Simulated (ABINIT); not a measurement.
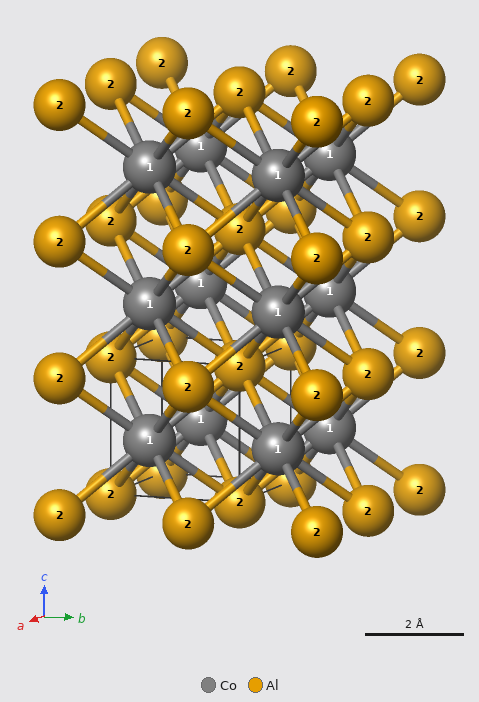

Fig. 1: The input geometry (ball-and-stick view of the cell of the calculation, repeated 2 × 2 × 3, seen slightly off an axis; atoms are numbered from 1 in the order of the input). An atom can appear more than once, as a periodic image. Near neighbours in the periodic cell (some may lie outside the picture): Co has 8 Al at 2.47 Å; Al has 8 Co at 2.47 Å.

# AlCo: phonon calculation (part 1 of 4)

AlCo (Pm-3m, 2 atoms in the cell), computed with Kohn-Sham DFT of a periodic cell, PBE, JTH PAW PBE v2.0, spin-polarised (ABINIT 10.8.3).

The structure derives from a Materials Project entry.

Input file
```
ndtset 2

pp_dirpath "./"
pseudos "Co.GGA_PBE-JTH.xml, Al.GGA_PBE-JTH.xml"

acell 2.85206192 2.85206192 2.85206192 Angstrom
rprim
     1.0000000000     0.0000000000     0.0000000000
     0.0000000000     1.0000000000     0.0000000000
     0.0000000000     0.0000000000     1.0000000000
ntypat 2
znucl 27 13
natom 2
typat 1 2
chkprim 0
chksymtnons 0
tolsym 1.0e-6
xred
            1/2            1/2            1/2
            0.0            0.0            0.0

ecut 26.0
pawecutdg 48.0
pawxcdev 0
ecutsm 0.5

ngkpt 12 12 12
nshiftk 1
shiftk 0.0 0.0 0.0

ixc 11

nband 19
occopt 4
tsmear 0.1 eV

nsppol 2
spinat
     0.0000000000     0.0000000000     2.0000000000
     0.0000000000     0.0000000000     0.0000000000

nstep 80

prteig 0
prtebands 0
prtwf 0
prtden 0
prtpot 0

kptopt1 1
tolvrs1 1.0e-11
prtwf1 1
tolwfr1 1.0e-14
nbdbuf1 4
nline1 6

rfphon2 1
rfatpol2 1 2
rfdir2 1 1 1
getwfk2 1
kptopt2 2
nqpt2 1
qpt2 0.0 0.0 0.0
tolvrs2 1.0e-9
```

File mrgddb.in
```
merged_DDB
AlCo
2
runo_DS1_DDB
runo_DS2_DDB
```

File anaddb.abi
```
ddb_filepath "merged_DDB"
output_file "anaddb.abo"
outdata_prefix "ana"
asr 1
chneut 0
dipdip 0
dieflag 0
enunit 0
eivec 1
nph1l 1
qph1l 0.0 0.0 0.0 1.0
```

Machine: 4 threads of Intel Xeon (Granite Rapids), 16 GiB of memory available, shared host.

Launch command:
```bash
mpirun --bind-to none -np 4 abinit run.abi > log 2>&1
mrgddb < mrgddb.in > mrgddb.log 2>&1
anaddb anaddb.abi > anaddb.log 2>&1
```

The program's output
```
.Version 10.8.3 of ABINIT
 DATASET    1 : space group Pm -3 m (#221); Bravais cP (primitive cubic)
================================================================================
 Values of the parameters that define the memory need for DATASET  1.
     intxc =       0    ionmov =       0      iscf =      17    lmnmax =      18
     lnmax =       6     mgfft =      27  mpssoang =       3    mqgrid =    3001
     natom =       2  nloc_mem =       2    nspden =       2   nspinor =       1
    nsppol =       2      nsym =      48    n1xccc =       1    ntypat =       2
    occopt =       4   xclevel =       2
       mpw =        1004          nfft =       19683          nkpt =          84
Pmy_natom=         1
 PAW method is used; the additional fine FFT grid is defined by:
   mgfftf=        36    nfftf =     46656
================================================================================
================================================================================

 DATASET    2 : space group Pm -3 m (#221); Bravais cP (primitive cubic)
================================================================================
 Values of the parameters that define the memory need for DATASET  2 (RF).
     intxc =       0      iscf =       7    lmnmax =      18     lnmax =       6
     mgfft =      27  mpssoang =       3    mqgrid =    3001     natom =       2
  nloc_mem =       2    nspden =       2   nspinor =       1    nsppol =       2
      nsym =      48    n1xccc =       1    ntypat =       2    occopt =       4
   xclevel =       2
      nfft =       19683          nkpt =         868
Pmy_natom=         1
================================================================================
================================================================================

--------------------------------------------------------------------------------
------------- Echo of variables that govern the present computation ------------
--------------------------------------------------------------------------------
 -outvars: echo values of preprocessed input variables --------
            acell      5.3896159229E+00  5.3896159229E+00  5.3896159229E+00 Bohr
              amu      5.89332000E+01  2.69815390E+01
          chkprim           0
      chksymtnons           0
             ecut      2.60000000E+01 Hartree
           ecutsm      5.00000000E-01 Hartree
           getwfk1          0
           getwfk2          1
             iscf1         17
             iscf2          7
                       outvar_i_n : Printing only first  50 k-points.
              ixc          11
           jdtset        1    2
                       outvar_i_n : Printing only first  50 k-points.
           kptopt1          1
           kptopt2          2
         kptrlatt       12    0    0      0   12    0      0    0   12
          kptrlen      6.46753911E+01
            natom           2
            nband1         19
            nband2         19
           nbdbuf1          4
           nbdbuf2          2
           ndtset           2
            ngfft          27      27      27
          ngfftdg          36      36      36
             nkpt1         84
             nkpt2        868
            nline1          6
            nline2          4
             nqpt1          0
             nqpt2          1
           nspden           2
           nsppol           2
            nstep          80
             nsym          48
           ntypat           2
                       prtocc : prtvol=0, do not print more k-points.
                       1.000000  1.000000  1.000000  1.000000  1.000000  1.000000
                       1.000000  1.000000  1.000000  1.000000  0.000000  0.000000
                       0.000000  0.000000  0.000000  0.000000  0.000000  0.000000
                       0.000000
                       1.000000  1.000000  1.000000  1.000000  1.000000  1.000000
                       1.000000  1.000000  1.000000  1.000000  0.000000  0.000000
                       0.000000  0.000000  0.000000  0.000000  0.000000  0.000000
                       0.000000
                       1.000000  1.000000  1.000000  1.000000  1.000000  1.000000
                       1.000000  1.000000  1.000000  1.000000  0.000000  0.000000
                       0.000000  0.000000  0.000000  0.000000  0.000000  0.000000
                       0.000000
                       1.000000  1.000000  1.000000  1.000000  1.000000  1.000000
                       1.000000  1.000000  1.000000  1.000000  0.000000  0.000000
                       0.000000  0.000000  0.000000  0.000000  0.000000  0.000000
                       0.000000
                       1.000000  1.000000  1.000000  1.000000  1.000000  1.000000
                       1.000000  1.000000  1.000000  1.000000  0.000000  0.000000
                       0.000000  0.000000  0.000000  0.000000  0.000000  0.000000
                       0.000000
                       1.000000  1.000000  1.000000  1.000000  1.000000  1.000000
                       1.000000  1.000000  1.000000  1.000000  0.000000  0.000000
                       0.000000  0.000000  0.000000  0.000000  0.000000  0.000000
                       0.000000
                       1.000000  1.000000  1.000000  1.000000  1.000000  1.000000
                       1.000000  1.000000  1.000000  1.000000  0.000000  0.000000
                       0.000000  0.000000  0.000000  0.000000  0.000000  0.000000
                       0.000000
                       1.000000  1.000000  1.000000  1.000000  1.000000  1.000000
                       1.000000  1.000000  1.000000  1.000000  0.000000  0.000000
                       0.000000  0.000000  0.000000  0.000000  0.000000  0.000000
                       0.000000
                       1.000000  1.000000  1.000000  1.000000  1.000000  1.000000
                       1.000000  1.000000  1.000000  1.000000  0.000000  0.000000
                       0.000000  0.000000  0.000000  0.000000  0.000000  0.000000
                       0.000000
                       1.000000  1.000000  1.000000  1.000000  1.000000  1.000000
                       1.000000  1.000000  1.000000  1.000000  0.000000  0.000000
                       0.000000  0.000000  0.000000  0.000000  0.000000  0.000000
                       0.000000
                       1.000000  1.000000  1.000000  1.000000  1.000000  1.000000
                       1.000000  1.000000  1.000000  1.000000  0.000000  0.000000
                       0.000000  0.000000  0.000000  0.000000  0.000000  0.000000
                       0.000000
                       1.000000  1.000000  1.000000  1.000000  1.000000  1.000000
                       1.000000  1.000000  1.000000  1.000000  0.000000  0.000000
                       0.000000  0.000000  0.000000  0.000000  0.000000  0.000000
                       0.000000
                       1.000000  1.000000  1.000000  1.000000  1.000000  1.000000
                       1.000000  1.000000  1.000000  1.000000  0.000000  0.000000
                       0.000000  0.000000  0.000000  0.000000  0.000000  0.000000
                       0.000000
                       1.000000  1.000000  1.000000  1.000000  1.000000  1.000000
                       1.000000  1.000000  1.000000  1.000000  0.000000  0.000000
                       0.000000  0.000000  0.000000  0.000000  0.000000  0.000000
                       0.000000
                       1.000000  1.000000  1.000000  1.000000  1.000000  1.000000
                       1.000000  1.000000  1.000000  1.000000  0.000000  0.000000
                       0.000000  0.000000  0.000000  0.000000  0.000000  0.000000
                       0.000000
                       1.000000  1.000000  1.000000  1.000000  1.000000  1.000000
                       1.000000  1.000000  1.000000  1.000000  0.000000  0.000000
                       0.000000  0.000000  0.000000  0.000000  0.000000  0.000000
                       0.000000
                       1.000000  1.000000  1.000000  1.000000  1.000000  1.000000
                       1.000000  1.000000  1.000000  1.000000  0.000000  0.000000
                       0.000000  0.000000  0.000000  0.000000  0.000000  0.000000
                       0.000000
                       1.000000  1.000000  1.000000  1.000000  1.000000  1.000000
                       1.000000  1.000000  1.000000  1.000000  0.000000  0.000000
                       0.000000  0.000000  0.000000  0.000000  0.000000  0.000000
                       0.000000
                       1.000000  1.000000  1.000000  1.000000  1.000000  1.000000
                       1.000000  1.000000  1.000000  1.000000  0.000000  0.000000
                       0.000000  0.000000  0.000000  0.000000  0.000000  0.000000
                       0.000000
                       1.000000  1.000000  1.000000  1.000000  1.000000  1.000000
                       1.000000  1.000000  1.000000  1.000000  0.000000  0.000000
                       0.000000  0.000000  0.000000  0.000000  0.000000  0.000000
                       0.000000
                       1.000000  1.000000  1.000000  1.000000  1.000000  1.000000
                       1.000000  1.000000  1.000000  1.000000  0.000000  0.000000
                       0.000000  0.000000  0.000000  0.000000  0.000000  0.000000
                       0.000000
                       1.000000  1.000000  1.000000  1.000000  1.000000  1.000000
                       1.000000  1.000000  1.000000  1.000000  0.000000  0.000000
                       0.000000  0.000000  0.000000  0.000000  0.000000  0.000000
                       0.000000
                       1.000000  1.000000  1.000000  1.000000  1.000000  1.000000
                       1.000000  1.000000  1.000000  1.000000  0.000000  0.000000
                       0.000000  0.000000  0.000000  0.000000  0.000000  0.000000
                       0.000000
                       1.000000  1.000000  1.000000  1.000000  1.000000  1.000000
                       1.000000  1.000000  1.000000  1.000000  0.000000  0.000000
                       0.000000  0.000000  0.000000  0.000000  0.000000  0.000000
                       0.000000
                       1.000000  1.000000  1.000000  1.000000  1.000000  1.000000
                       1.000000  1.000000  1.000000  1.000000  0.000000  0.000000
                       0.000000  0.000000  0.000000  0.000000  0.000000  0.000000
                       0.000000
                       1.000000  1.000000  1.000000  1.000000  1.000000  1.000000
                       1.000000  1.000000  1.000000  1.000000  0.000000  0.000000
                       0.000000  0.000000  0.000000  0.000000  0.000000  0.000000
                       0.000000
                       1.000000  1.000000  1.000000  1.000000  1.000000  1.000000
                       1.000000  1.000000  1.000000  1.000000  0.000000  0.000000
                       0.000000  0.000000  0.000000  0.000000  0.000000  0.000000
                       0.000000
                       1.000000  1.000000  1.000000  1.000000  1.000000  1.000000
                       1.000000  1.000000  1.000000  1.000000  0.000000  0.000000
                       0.000000  0.000000  0.000000  0.000000  0.000000  0.000000
                       0.000000
                       1.000000  1.000000  1.000000  1.000000  1.000000  1.000000
                       1.000000  1.000000  1.000000  1.000000  0.000000  0.000000
                       0.000000  0.000000  0.000000  0.000000  0.000000  0.000000
                       0.000000
                       1.000000  1.000000  1.000000  1.000000  1.000000  1.000000
                       1.000000  1.000000  1.000000  1.000000  0.000000  0.000000
                       0.000000  0.000000  0.000000  0.000000  0.000000  0.000000
                       0.000000
                       1.000000  1.000000  1.000000  1.000000  1.000000  1.000000
                       1.000000  1.000000  1.000000  1.000000  0.000000  0.000000
                       0.000000  0.000000  0.000000  0.000000  0.000000  0.000000
                       0.000000
                       1.000000  1.000000  1.000000  1.000000  1.000000  1.000000
                       1.000000  1.000000  1.000000  1.000000  0.000000  0.000000
                       0.000000  0.000000  0.000000  0.000000  0.000000  0.000000
                       0.000000
                       1.000000  1.000000  1.000000  1.000000  1.000000  1.000000
                       1.000000  1.000000  1.000000  1.000000  0.000000  0.000000
                       0.000000  0.000000  0.000000  0.000000  0.000000  0.000000
                       0.000000
                       1.000000  1.000000  1.000000  1.000000  1.000000  1.000000
                       1.000000  1.000000  1.000000  1.000000  0.000000  0.000000
                       0.000000  0.000000  0.000000  0.000000  0.000000  0.000000
                       0.000000
                       1.000000  1.000000  1.000000  1.000000  1.000000  1.000000
                       1.000000  1.000000  1.000000  1.000000  0.000000  0.000000
                       0.000000  0.000000  0.000000  0.000000  0.000000  0.000000
                       0.000000
                       1.000000  1.000000  1.000000  1.000000  1.000000  1.000000
                       1.000000  1.000000  1.000000  1.000000  0.000000  0.000000
                       0.000000  0.000000  0.000000  0.000000  0.000000  0.000000
                       0.000000
                       1.000000  1.000000  1.000000  1.000000  1.000000  1.000000
                       1.000000  1.000000  1.000000  1.000000  0.000000  0.000000
                       0.000000  0.000000  0.000000  0.000000  0.000000  0.000000
                       0.000000
                       1.000000  1.000000  1.000000  1.000000  1.000000  1.000000
                       1.000000  1.000000  1.000000  1.000000  0.000000  0.000000
                       0.000000  0.000000  0.000000  0.000000  0.000000  0.000000
                       0.000000
                       1.000000  1.000000  1.000000  1.000000  1.000000  1.000000
                       1.000000  1.000000  1.000000  1.000000  0.000000  0.000000
                       0.000000  0.000000  0.000000  0.000000  0.000000  0.000000
                       0.000000
                       1.000000  1.000000  1.000000  1.000000  1.000000  1.000000
                       1.000000  1.000000  1.000000  1.000000  0.000000  0.000000
                       0.000000  0.000000  0.000000  0.000000  0.000000  0.000000
                       0.000000
                       1.000000  1.000000  1.000000  1.000000  1.000000  1.000000
                       1.000000  1.000000  1.000000  1.000000  0.000000  0.000000
                       0.000000  0.000000  0.000000  0.000000  0.000000  0.000000
                       0.000000
                       1.000000  1.000000  1.000000  1.000000  1.000000  1.000000
                       1.000000  1.000000  1.000000  1.000000  0.000000  0.000000
                       0.000000  0.000000  0.000000  0.000000  0.000000  0.000000
                       0.000000
                       1.000000  1.000000  1.000000  1.000000  1.000000  1.000000
                       1.000000  1.000000  1.000000  1.000000  0.000000  0.000000
                       0.000000  0.000000  0.000000  0.000000  0.000000  0.000000
                       0.000000
                       1.000000  1.000000  1.000000  1.000000  1.000000  1.000000
                       1.000000  1.000000  1.000000  1.000000  0.000000  0.000000
                       0.000000  0.000000  0.000000  0.000000  0.000000  0.000000
                       0.000000
                       1.000000  1.000000  1.000000  1.000000  1.000000  1.000000
                       1.000000  1.000000  1.000000  1.000000  0.000000  0.000000
                       0.000000  0.000000  0.000000  0.000000  0.000000  0.000000
                       0.000000
                       1.000000  1.000000  1.000000  1.000000  1.000000  1.000000
                       1.000000  1.000000  1.000000  1.000000  0.000000  0.000000
                       0.000000  0.000000  0.000000  0.000000  0.000000  0.000000
                       0.000000
                       1.000000  1.000000  1.000000  1.000000  1.000000  1.000000
                       1.000000  1.000000  1.000000  1.000000  0.000000  0.000000
                       0.000000  0.000000  0.000000  0.000000  0.000000  0.000000
                       0.000000
                       1.000000  1.000000  1.000000  1.000000  1.000000  1.000000
                       1.000000  1.000000  1.000000  1.000000  0.000000  0.000000
                       0.000000  0.000000  0.000000  0.000000  0.000000  0.000000
                       0.000000
                       1.000000  1.000000  1.000000  1.000000  1.000000  1.000000
                       1.000000  1.000000  1.000000  1.000000  0.000000  0.000000
                       0.000000  0.000000  0.000000  0.000000  0.000000  0.000000
                       0.000000
                       1.000000  1.000000  1.000000  1.000000  1.000000  1.000000
                       1.000000  1.000000  1.000000  1.000000  0.000000  0.000000
                       0.000000  0.000000  0.000000  0.000000  0.000000  0.000000
                       0.000000
                       prtocc : prtvol=0, do not print more k-points.
                       prtocc : prtvol=0, do not print more k-points.
                       1.000000  1.000000  1.000000  1.000000  1.000000  1.000000
                       1.000000  1.000000  1.000000  1.000000  0.000000  0.000000
```
